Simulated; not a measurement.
Geometry relaxation, with input and output: PbHBrF (part 1 of 2)

System: PbHBrF (P4/nmm, 8 atoms in the cell).
Method: DFT PBE+D3(BJ), scalar-relativistic, plane waves, PAW, no spin polarisation.

The structure derives from an entry of the Crystallography Open Database. It belongs to a series of runs on one base structure; here: 2 H put on empty site 1 of 1 host cells, relaxed. Figures and captions count atoms from 1; the log counts them from 0 in places.

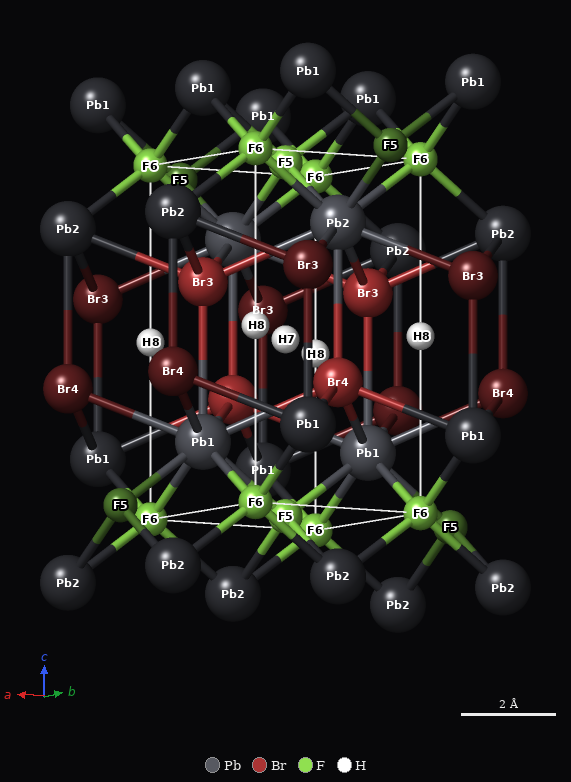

**Figure 1.** The starting structure (ball-and-stick view of the cell of the calculation, seen at an oblique angle; neighbours outside the cell are drawn fainter; atoms are numbered from 1 in the order of the input).

Input:
```yaml
crystal:
  lattice:
    - [4.1879906898, 0.0, 0.0]
    - [0.0, 4.1879906898, 0.0]
    - [0.0, 0.0, 7.6185677457]
  atoms:
    - { symbol: Pb, position: [0.0, 0.5, 0.1947162573] }
    - { symbol: Pb, position: [0.5, 0.0, 0.8052837427] }
    - { symbol: Br, position: [0.0, 0.5, 0.6463637753] }
    - { symbol: Br, position: [0.5, 0.0, 0.3536362247] }
    - { symbol: F, position: [0.5, 0.5, 0.0] }
    - { symbol: F, position: [1.0, 1.0, 0.0] }
    - { symbol: H, position: [0.5, 0.5, 0.5] }
    - { symbol: H, position: [0.0, 0.0, 0.5] }
basis:
  ecutwfc: 420
kpoints:
  mp_grid: { grid: [4, 4, 4] }
hamiltonian:
  xc: pbe
  dispersion: d3bj
scf:
  occupations: { method: gaussian, width: 0.1 }
output:
  forces: true
  stress: true
  eigenvalues: true
relax:
  adjacent_minimum: "off"
  f_tol: 0.0325
  max_steps: 70
  cell: { stress_tol: 0.24 }
```

Launched with:
```bash
dft run input.yaml --threads 2 --pin off --max-ram 5120MiB --backend cpu --events-out ev --progress --plain --runs-dir out
```

The program's output:
```
Engine: dft, x86_64-unknown-linux-gnu
Pseudopotentials: kind: paw
Pseudopotential: Pb, paw, valence charge 14, recommended cutoff 420 eV (normal), Pb.paw
Pseudopotential: Br, paw, valence charge 7, recommended cutoff 420 eV (normal), Br.paw
Pseudopotential: F, paw, valence charge 7, recommended cutoff 420 eV (normal), F.paw
Pseudopotential: H, paw, valence charge 1, recommended cutoff 420 eV (normal), H.paw
Functional definition: PBE
  parameter kappa = 0.804
  parameter beta = 0.06672455060314922
  exchange = pbe_x(kappa = kappa, mu = beta*pi^2/3)
  correlation = pbe_c(beta = beta)
Crystal: 8 atoms, lattice volume = 133.624 Å³
Basis set: ecut = 420 eV, 2593 PW (Γ), exchange–correlation on 60×60×108 points (8 copies of the dense FFT grid, shifted against one another)
Bands: 37, of which v1, the nominal top of the filled ones, is band 29 counted from 1 (28 counted from 0)
Symmetry: 16 space group operations
Space group: P4/nmm (ITA 129), of the structure as read, at distance tolerance 5.1e-5 Å
k-points: 18 of 64
Non-local potential: Pb, projectors of the file, l = 0: 2, l = 1: 2, l = 2: 2, l = 3: 2
Non-local potential: Br, projectors of the file, l = 0: 2, l = 1: 2, l = 2: 2
Non-local potential: F, projectors of the file, l = 0: 2, l = 1: 2, l = 2: 1
Non-local potential: H, projectors of the file, l = 0: 2, l = 1: 1
PAW form: soft (Blöchl's): semilocal exchange-correlation on the pseudo side does not see the compensation charge
PAW one-centre angular grid: Pb, 590 points (default); XC on 64 Gauss nodes
PAW one-centre angular grid: Br, 110 points (default); XC on 64 Gauss nodes
PAW one-centre angular grid: F, 110 points (default); XC on 64 Gauss nodes
PAW one-centre angular grid: H, 110 points (default); XC on 64 Gauss nodes
Initial density: superposition of atomic densities (neutral atoms: chi_scale 0, normalization atom), corrected by the library's trained network
Initial wavefunctions: pseudopotential atomic-orbital guess
Functional: x = pbe(κ = 0.804, μ = 0.2195149727645171), c = pbe(β = 0.06672455060314922)
SCF iter   1: F=—  HF=-31028.706846 eV  |F-HF|=—  |Δ(HF+E_count)|=         —  Δρ=2.62e-3  dr2=1.12e-2  ethr=1.77e-3  ⟨swp⟩=9.6  Hψ=3270  notcnv=0  defer=1
preconditioner: auto → Resta (q_TF=auto, 2.374 Å⁻¹)  ε∞=3.8  [insulator: Δε(μ)=0.104 eV  Ē_g=14.698 eV  σ=0.100 eV  W_gap=0.52  n_scr=36 (ndim 8)  ℏωp=24.5 eV  f_vac=0.000  D(μ)=2.53/eV (n_scr^D=16)  ε∞_Penn≈3.8]
SCF iter   2: F=—  HF=-31028.706839 eV  |F-HF|=—  |Δ(HF+E_count)|=   7.16e-6  Δρ=1.41e-3  dr2=3.08e-3  ethr=1.93e-5  ⟨swp⟩=2.3  Hψ=1279  notcnv=0  defer=1
SCF iter   3: F=—  HF=-31028.706852 eV  |F-HF|=—  |Δ(HF+E_count)|=   1.32e-5  Δρ=2.11e-4  dr2=6.88e-5  ethr=5.31e-6  ⟨swp⟩=2.0  Hψ=949  notcnv=0  defer=1
SCF iter   4: F=—  HF=-31028.706745 eV  |F-HF|=—  |Δ(HF+E_count)|=   1.07e-4  Δρ=4.86e-5  dr2=4.56e-6  ethr=1.19e-7  ⟨swp⟩=2.1  Hψ=1052  notcnv=0  defer=1
SCF iter   5: F=—  HF=-31028.706746 eV  |F-HF|=—  |Δ(HF+E_count)|=   1.13e-6  Δρ=1.58e-5  dr2=2.64e-7  ethr=7.86e-9  ⟨swp⟩=2.6  Hψ=1209  notcnv=0  defer=1
SCF iter   6: F=-31028.706746 eV  HF=-31028.706746 eV  |F-HF|=1.12e-9  |Δ(HF+E_count)|=   1.45e-7  Δρ=5.66e-6  dr2=3.95e-8  ethr=1.72e-10  ⟨swp⟩=10.6  Hψ=3439  notcnv=0
SCF 1 converged in 6 iterations: F = -31028.706746 eV  dr2 = 3.95e-8
  greatest PAW one-centre occupation: 0.983 electrons in one spin orbital (limit 2), on the Pb atom at site 1 (counted from 0), in its partial waves of l = 2
relax step   1: F+E_penalty+E_count = -31028.70674610 eV  Δ(F+E_penalty+E_count) = +0.000e0 eV  max|allowed force component| = 2.845e-1 eV/Å  Δτ_max = 0.0000 Å  P = +1.057 GPa  Ω = 133.624 Å³  (6 SCF iters, dr2 threshold 1.00e-7 eV, accepted)
Crystal: 8 atoms, lattice volume = 137.966 Å³
Basis set: ecut = 420 eV, 2673 PW (Γ), exchange–correlation on 60×60×108 points (8 copies of the dense FFT grid, shifted against one another)
Initial density: handed on by an earlier stage of this run
Initial wavefunctions: those handed on with the density
iter 1 solved again at ethr=7.15e-5 eV; its pass at ethr=3.10e-3 eV (dr2=4.15e-2 eV) is discarded
SCF iter   1: F=—  HF=-31028.675060 eV  |F-HF|=—  |Δ(HF+E_count)|=         —  Δρ=4.89e-3  dr2=4.28e-2  ethr=7.15e-5  ⟨swp⟩=1.9  Hψ=3915  notcnv=0
preconditioner: auto → Resta (q_TF=auto, 2.361 Å⁻¹)  ε∞=3.9  [insulator: Δε(μ)=0.388 eV  Ē_g=13.629 eV  σ=0.100 eV  W_gap=0.51  n_scr=36 (ndim 8)  ℏωp=23.2 eV  f_vac=0.004  D(μ)=3.18/eV (n_scr^D=16)  ε∞_Penn≈3.9]
SCF iter   2: F=—  HF=-31028.667599 eV  |F-HF|=—  |Δ(HF+E_count)|=   7.46e-3  Δρ=2.82e-3  dr2=1.52e-2  ethr=7.15e-5  ⟨swp⟩=1.0  Hψ=666  notcnv=0
SCF iter   3: F=—  HF=-31028.663898 eV  |F-HF|=—  |Δ(HF+E_count)|=   3.70e-3  Δρ=4.04e-4  dr2=2.24e-4  ethr=2.62e-5  ⟨swp⟩=2.2  Hψ=977  notcnv=0
SCF iter   4: F=—  HF=-31028.663908 eV  |F-HF|=—  |Δ(HF+E_count)|=   9.55e-6  Δρ=1.34e-4  dr2=2.14e-5  ethr=3.85e-7  ⟨swp⟩=2.1  Hψ=1114  notcnv=0
SCF iter   5: F=—  HF=-31028.663918 eV  |F-HF|=—  |Δ(HF+E_count)|=   1.06e-5  Δρ=2.60e-5  dr2=8.35e-7  ethr=3.69e-8  ⟨swp⟩=2.0  Hψ=1182  notcnv=0
SCF iter   6: F=-31028.663919 eV  HF=-31028.663919 eV  |F-HF|=4.57e-9  |Δ(HF+E_count)|=   6.28e-7  Δρ=6.65e-6  dr2=6.37e-8  ethr=1.38e-9  ⟨swp⟩=7.4  Hψ=2914  notcnv=0
SCF 2 converged in 6 iterations: F = -31028.663919 eV  dr2 = 6.37e-8
  greatest PAW one-centre occupation: 0.982 electrons in one spin orbital (limit 2), on the Pb atom at site 1 (counted from 0), in its partial waves of l = 2
relax step   2: F+E_penalty+E_count = -31028.66391909 eV  Δ(F+E_penalty+E_count) = +4.283e-2 eV  max|allowed force component| = 6.666e-1 eV/Å  Δτ_max = 0.1950 Å  P = -0.506 GPa  Ω = 137.966 Å³  energy of the carried Pulay correction = -5.817e-3 eV  (6 SCF iters, dr2 threshold 8.00e-7 eV, rejected (line search))
Crystal: 8 atoms, lattice volume = 134.627 Å³
Basis set: ecut = 420 eV, 2633 PW (Γ), exchange–correlation on 60×60×108 points (8 copies of the dense FFT grid, shifted against one another)
iter 1 solved again at ethr=3.33e-5 eV; its pass at ethr=3.10e-3 eV (dr2=1.93e-2 eV) is discarded
SCF iter   1: F=—  HF=-31028.770767 eV  |F-HF|=—  |Δ(HF+E_count)|=         —  Δρ=3.04e-3  dr2=2.01e-2  ethr=3.33e-5  ⟨swp⟩=2.1  Hψ=3690  notcnv=0
preconditioner: auto → Kerker (q_TF=auto, 2.371 Å⁻¹)  [metal: Δε(μ)=0.059 eV  Ē_g=14.628 eV  σ=0.100 eV  W_gap=0.32  n_scr=36 (ndim 8)  ℏωp=24.4 eV  f_vac=0.000  D(μ)=2.65/eV (n_scr^D=16)]
SCF iter   2: F=—  HF=-31028.767760 eV  |F-HF|=—  |Δ(HF+E_count)|=   3.01e-3  Δρ=1.77e-3  dr2=6.77e-3  ethr=3.33e-5  ⟨swp⟩=1.1  Hψ=668  notcnv=0
SCF iter   3: F=—  HF=-31028.766675 eV  |F-HF|=—  |Δ(HF+E_count)|=   1.08e-3  Δρ=1.03e-3  dr2=2.65e-3  ethr=1.17e-5  ⟨swp⟩=2.3  Hψ=1041  notcnv=0
SCF iter   4: F=—  HF=-31028.766230 eV  |F-HF|=—  |Δ(HF+E_count)|=   4.46e-4  Δρ=3.33e-4  dr2=3.75e-4  ethr=4.57e-6  ⟨swp⟩=2.1  Hψ=826  notcnv=0
SCF iter   5: F=—  HF=-31028.766188 eV  |F-HF|=—  |Δ(HF+E_count)|=   4.16e-5  Δρ=1.18e-4  dr2=5.95e-5  ethr=6.47e-7  ⟨swp⟩=2.7  Hψ=1191  notcnv=0
SCF iter   6: F=—  HF=-31028.766089 eV  |F-HF|=—  |Δ(HF+E_count)|=   9.94e-5  Δρ=2.97e-5  dr2=3.58e-6  ethr=1.03e-7  ⟨swp⟩=2.4  Hψ=877  notcnv=0
SCF iter   7: F=—  HF=-31028.766091 eV  |F-HF|=—  |Δ(HF+E_count)|=   2.72e-6  Δρ=1.17e-5  dr2=3.23e-7  ethr=6.18e-9  ⟨swp⟩=2.3  Hψ=933  notcnv=0
SCF iter   8: F=—  HF=-31028.766091 eV  |F-HF|=—  |Δ(HF+E_count)|=   5.30e-8  Δρ=2.68e-6  dr2=2.17e-8  ethr=5.56e-10  ⟨swp⟩=2.3  Hψ=934  notcnv=0
SCF iter   9: F=-31028.766091 eV  HF=-31028.766091 eV  |F-HF|=2.29e-10  |Δ(HF+E_count)|=   1.81e-9  Δρ=9.42e-7  dr2=1.41e-9  ethr=3.18e-12  ⟨swp⟩=3.9  Hψ=2982  notcnv=0
SCF 3 converged in 9 iterations: F = -31028.766091 eV  dr2 = 1.41e-9
relax step   3: F+E_penalty+E_count = -31028.76609140 eV  Δ(F+E_penalty+E_count) = -5.935e-2 eV  max|allowed force component| = 5.677e-2 eV/Å  Δτ_max = 0.0625 Å  P = +0.224 GPa  Ω = 134.627 Å³  energy of the carried Pulay correction = -1.361e-3 eV  (9 SCF iters, accepted)
Crystal: 8 atoms, lattice volume = 134.068 Å³
iter 1 solved again at ethr=5.23e-6 eV; its pass at ethr=3.10e-3 eV (dr2=3.04e-3 eV) is discarded
SCF iter   1: F=—  HF=-31028.773845 eV  |F-HF|=—  |Δ(HF+E_count)|=         —  Δρ=1.18e-3  dr2=2.76e-3  ethr=5.23e-6  ⟨swp⟩=2.4  Hψ=4000  notcnv=0
preconditioner: auto → Resta (q_TF=auto, 2.373 Å⁻¹)  ε∞=3.8  [insulator: Δε(μ)=0.118 eV  Ē_g=14.645 eV  σ=0.100 eV  W_gap=0.52  n_scr=36 (ndim 8)  ℏωp=24.4 eV  f_vac=0.000  D(μ)=2.76/eV (n_scr^D=16)  ε∞_Penn≈3.8]
SCF iter   2: F=—  HF=-31028.773351 eV  |F-HF|=—  |Δ(HF+E_count)|=   4.94e-4  Δρ=5.64e-4  dr2=4.32e-4  ethr=4.75e-6  ⟨swp⟩=2.4  Hψ=1029  notcnv=0
SCF iter   3: F=—  HF=-31028.773227 eV  |F-HF|=—  |Δ(HF+E_count)|=   1.24e-4  Δρ=1.42e-4  dr2=2.63e-5  ethr=7.45e-7  ⟨swp⟩=2.5  Hψ=1014  notcnv=0
SCF iter   4: F=—  HF=-31028.773229 eV  |F-HF|=—  |Δ(HF+E_count)|=   2.37e-6  Δρ=2.37e-5  dr2=7.38e-7  ethr=4.53e-8  ⟨swp⟩=2.4  Hψ=1110  notcnv=0
iter 5 did not close the SCF: its close was put off for the readings that it lacked (scf_convergence_deferred on its scf_iter line)
SCF iter   5: F=-31028.773229 eV  HF=-31028.773229 eV  |F-HF|=1.51e-8  |Δ(HF+E_count)|=   1.14e-7  Δρ=8.33e-6  dr2=7.02e-8  ethr=1.27e-9  ⟨swp⟩=2.1  Hψ=1152  notcnv=0
SCF iter   6: F=-31028.773229 eV  HF=-31028.773229 eV  |F-HF|=7.97e-10  |Δ(HF+E_count)|=   1.45e-8  Δρ=2.39e-6  dr2=4.83e-9  ethr=1.21e-10  ⟨swp⟩=4.2  Hψ=2716  notcnv=0
SCF 4 converged in 6 iterations: F = -31028.773229 eV  dr2 = 4.83e-9
relax step   4: F+E_penalty+E_count = -31028.77322948 eV  Δ(F+E_penalty+E_count) = -7.138e-3 eV  max|allowed force component| = 7.868e-2 eV/Å  Δτ_max = 0.0153 Å  P = +0.303 GPa  Ω = 134.068 Å³  energy of the carried Pulay correction = -6.034e-4 eV  (6 SCF iters, dr2 threshold 6.95e-7 eV, accepted)
Crystal: 8 atoms, lattice volume = 135.064 Å³
Basis set: ecut = 420 eV, 2617 PW (Γ), exchange–correlation on 60×60×108 points (8 copies of the dense FFT grid, shifted against one another)
iter 1 solved again at ethr=8.96e-6 eV; its pass at ethr=3.10e-3 eV (dr2=5.20e-3 eV) is discarded
SCF iter   1: F=—  HF=-31028.775491 eV  |F-HF|=—  |Δ(HF+E_count)|=         —  Δρ=1.57e-3  dr2=5.36e-3  ethr=8.96e-6  ⟨swp⟩=2.0  Hψ=3720  notcnv=0
preconditioner: auto → Kerker (q_TF=auto, 2.370 Å⁻¹)  [metal: Δε(μ)=0.088 eV  Ē_g=14.630 eV  σ=0.100 eV  W_gap=0.46  n_scr=36 (ndim 8)  ℏωp=24.3 eV  f_vac=0.000  D(μ)=2.91/eV (n_scr^D=16)]
SCF iter   2: F=—  HF=-31028.774585 eV  |F-HF|=—  |Δ(HF+E_count)|=   9.06e-4  Δρ=7.76e-4  dr2=1.48e-3  ethr=8.96e-6  ⟨swp⟩=1.1  Hψ=688  notcnv=0
SCF iter   3: F=—  HF=-31028.774315 eV  |F-HF|=—  |Δ(HF+E_count)|=   2.70e-4  Δρ=3.73e-4  dr2=2.60e-4  ethr=2.55e-6  ⟨swp⟩=2.3  Hψ=1094  notcnv=0
SCF iter   4: F=—  HF=-31028.774229 eV  |F-HF|=—  |Δ(HF+E_count)|=   8.62e-5  Δρ=1.29e-4  dr2=5.70e-5  ethr=4.48e-7  ⟨swp⟩=2.0  Hψ=880  notcnv=0
SCF iter   5: F=—  HF=-31028.774219 eV  |F-HF|=—  |Δ(HF+E_count)|=   9.95e-6  Δρ=3.99e-5  dr2=1.03e-5  ethr=9.83e-8  ⟨swp⟩=2.4  Hψ=1016  notcnv=0
SCF iter   6: F=—  HF=-31028.774219 eV  |F-HF|=—  |Δ(HF+E_count)|=   5.85e-7  Δρ=1.73e-5  dr2=1.05e-6  ethr=1.77e-8  ⟨swp⟩=2.2  Hψ=813  notcnv=0
SCF iter   7: F=-31028.774219 eV  HF=-31028.774219 eV  |F-HF|=1.11e-8  |Δ(HF+E_count)|=   1.53e-7  Δρ=5.74e-6  dr2=7.36e-8  ethr=6.67e-10  ⟨swp⟩=7.0  Hψ=2918  notcnv=0
SCF 5 converged in 7 iterations: F = -31028.774219 eV  dr2 = 7.36e-8
relax step   5: F+E_penalty+E_count = -31028.77421867 eV  Δ(F+E_penalty+E_count) = -9.892e-4 eV  max|allowed force component| = 4.262e-2 eV/Å  Δτ_max = 0.0170 Å  P = -0.095 GPa  Ω = 135.064 Å³  energy of the carried Pulay correction = -1.951e-3 eV  (7 SCF iters, dr2 threshold 3.87e-7 eV, accepted)
Crystal: 8 atoms, lattice volume = 134.728 Å³
iter 1 solved again at ethr=1.09e-6 eV; its pass at ethr=3.10e-3 eV (dr2=6.30e-4 eV) is discarded
SCF iter   1: F=—  HF=-31028.775381 eV  |F-HF|=—  |Δ(HF+E_count)|=         —  Δρ=5.58e-4  dr2=6.27e-4  ethr=1.09e-6  ⟨swp⟩=2.0  Hψ=3140  notcnv=0
preconditioner: auto → Resta (q_TF=auto, 2.371 Å⁻¹)  ε∞=3.8  [insulator: Δε(μ)=0.124 eV  Ē_g=14.629 eV  σ=0.100 eV  W_gap=0.58  n_scr=36 (ndim 8)  ℏωp=24.4 eV  f_vac=0.000  D(μ)=2.79/eV (n_scr^D=16)  ε∞_Penn≈3.8]
SCF iter   2: F=—  HF=-31028.775241 eV  |F-HF|=—  |Δ(HF+E_count)|=   1.40e-4  Δρ=2.13e-4  dr2=6.00e-5  ethr=1.08e-6  ⟨swp⟩=2.1  Hψ=893  notcnv=0
SCF iter   3: F=—  HF=-31028.775170 eV  |F-HF|=—  |Δ(HF+E_count)|=   7.09e-5  Δρ=6.06e-5  dr2=4.06e-6  ethr=1.04e-7  ⟨swp⟩=2.1  Hψ=1095  notcnv=0
SCF iter   4: F=—  HF=-31028.775170 eV  |F-HF|=—  |Δ(HF+E_count)|=   3.61e-7  Δρ=9.37e-6  dr2=2.36e-7  ethr=7.00e-9  ⟨swp⟩=2.3  Hψ=985  notcnv=0
iter 5 did not close the SCF: its close was put off for the readings that it lacked (scf_convergence_deferred on its scf_iter line)
SCF iter   5: F=-31028.775170 eV  HF=-31028.775170 eV  |F-HF|=2.58e-9  |Δ(HF+E_count)|=   3.78e-9  Δρ=2.56e-6  dr2=1.08e-8  ethr=4.07e-10  ⟨swp⟩=2.4  Hψ=1059  notcnv=0
SCF iter   6: F=-31028.775170 eV  HF=-31028.775170 eV  |F-HF|=1.86e-10  |Δ(HF+E_count)|=   5.76e-9  Δρ=5.19e-7  dr2=4.81e-10  ethr=1.85e-11  ⟨swp⟩=2.5  Hψ=2359  notcnv=0
SCF 6 converged in 6 iterations: F = -31028.775170 eV  dr2 = 4.81e-10
relax step   6: F+E_penalty+E_count = -31028.77517032 eV  Δ(F+E_penalty+E_count) = -9.516e-4 eV  max|allowed force component| = 4.219e-3 eV/Å  Δτ_max = 0.0069 Å  P = +0.006 GPa  Ω = 134.728 Å³  energy of the carried Pulay correction = -1.496e-3 eV  (6 SCF iters, dr2 threshold 1.14e-7 eV, accepted)
Basis set: ecut = 420 eV, 2617 PW (Γ), exchange–correlation on 60×60×100 points (8 copies of the dense FFT grid, shifted against one another)
Initial wavefunctions: pseudopotential atomic-orbital guess (no wavefunctions were taken with the density)
iter 1 solved again at ethr=4.79e-8 eV; its pass at ethr=3.10e-3 eV (dr2=2.78e-5 eV) is discarded
SCF iter   1: F=—  HF=-31028.781031 eV  |F-HF|=—  |Δ(HF+E_count)|=         —  Δρ=2.92e-4  dr2=1.42e-5  ethr=4.79e-8  ⟨swp⟩=4.6  Hψ=5432  notcnv=0
preconditioner: auto → Resta (q_TF=auto, 2.371 Å⁻¹)  ε∞=3.8  [insulator: Δε(μ)=0.121 eV  Ē_g=14.630 eV  σ=0.100 eV  W_gap=0.57  n_scr=36 (ndim 8)  ℏωp=24.4 eV  f_vac=0.000  D(μ)=2.80/eV (n_scr^D=16)  ε∞_Penn≈3.8]
SCF iter   2: F=—  HF=-31028.781182 eV  |F-HF|=—  |Δ(HF+E_count)|=   1.50e-4  Δρ=1.43e-4  dr2=3.03e-6  ethr=2.45e-8  ⟨swp⟩=2.0  Hψ=1100  notcnv=0
SCF iter   3: F=—  HF=-31028.781223 eV  |F-HF|=—  |Δ(HF+E_count)|=   4.12e-5  Δρ=1.81e-5  dr2=5.11e-8  ethr=5.23e-9  ⟨swp⟩=2.0  Hψ=1167  notcnv=0
iter 4 did not close the SCF: its close was put off for the readings that it lacked (scf_convergence_deferred on its scf_iter line)
SCF iter   4: F=-31028.781223 eV  HF=-31028.781223 eV  |F-HF|=1.78e-9  |Δ(HF+E_count)|=   6.19e-7  Δρ=1.39e-6  dr2=1.05e-9  ethr=8.81e-11  ⟨swp⟩=2.0  Hψ=1181  notcnv=0
iter 5 did not close the SCF: its close was put off for the readings that it lacked (scf_convergence_deferred on its scf_iter line)
SCF iter   5: F=-31028.781223 eV  HF=-31028.781223 eV  |F-HF|=0.00e0  |Δ(HF+E_count)|=   1.94e-9  Δρ=2.03e-7  dr2=9.43e-11  ethr=1.81e-12  ⟨swp⟩=2.0  Hψ=1175  notcnv=0
SCF iter   6: F=-31028.781223 eV  HF=-31028.781223 eV  |F-HF|=7.28e-12  |Δ(HF+E_count)|=  2.18e-11  Δρ=5.84e-8  dr2=5.63e-12  ethr=1.00e-12  ⟨swp⟩=3.2  Hψ=2175  notcnv=0
SCF 7 converged in 6 iterations: F = -31028.781223 eV  dr2 = 5.63e-12
relax step   7: F+E_penalty+E_count = -31028.78122331 eV  Δ(F+E_penalty+E_count) = -6.053e-3 eV  max|allowed force component| = 5.029e-3 eV/Å  Δτ_max = 0.0000 Å  P = +0.076 GPa  Ω = 134.728 Å³  stress off target by 1.41e-1 GPa  SCF on the basis re-selected at this cell (its energy is not comparable with the rows above)  (6 SCF iters)
```

The PBE+D3(BJ) cell relaxation behind this (8 atoms in its input) took 13 s (wall time) on 2 threads of Intel Xeon Platinum 8488C (Sapphire Rapids), with a peak memory of 0.52 GiB. The machine was shared, and the program was a development build.
